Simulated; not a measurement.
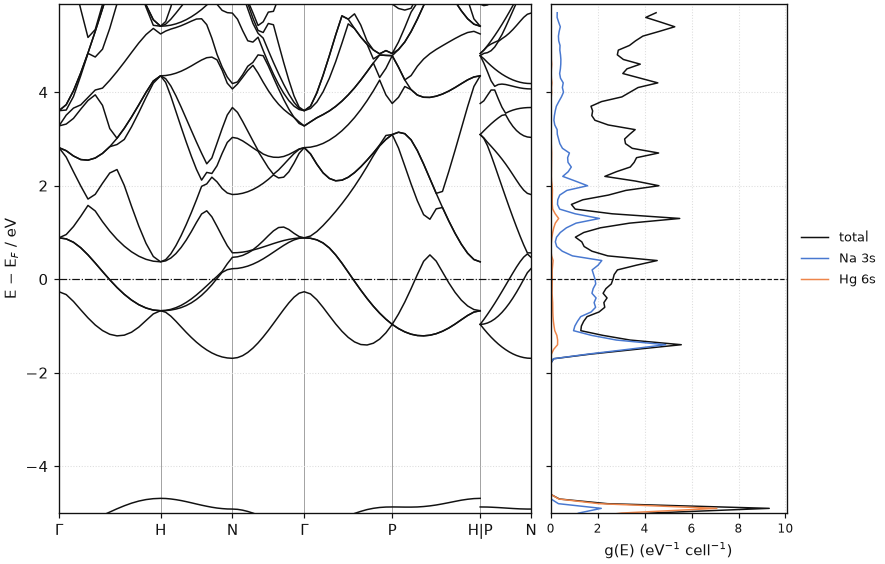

Describe the figure.

Band structure and density of states of Na₄Hg, space group Im-3m, 5 atoms in the cell. Computed with an electronic-structure code: DFT PBEsol, scalar-relativistic, plane waves, PAW, no spin polarisation, 8×8×8 k mesh, 420 eV cutoff, Gaussian smearing of 0.1 eV. Energies are counted from the Fermi level. The partial curves are projected on Löwdin-orthogonalised atomic shells; they sum to less than the total at higher energies, where shells without a projector contribute.

A metal: 2 bands cross the Fermi level along this path. Bands cross the Fermi level on Γ–H, H–N, Γ–P, P–H and P–N, and not on N–Γ. At Γ the nearest levels lie 0.27 eV below and 0.89 eV above the Fermi level. The density of states at the Fermi level is about 2.6 per eV and cell (mean within 0.25 eV), or 0.53 per atom.

The structure is an invented one, so it need not be a known or stable phase. Spin-orbit coupling is left out, which matters for Hg.

Time and hardware: the PBEsol single point behind this (5 atoms in its input) took 61 s of wall time on one thread of Arm Neoverse V2, with a peak memory of 0.62 GiB. The host was shared, and the program was a development build.
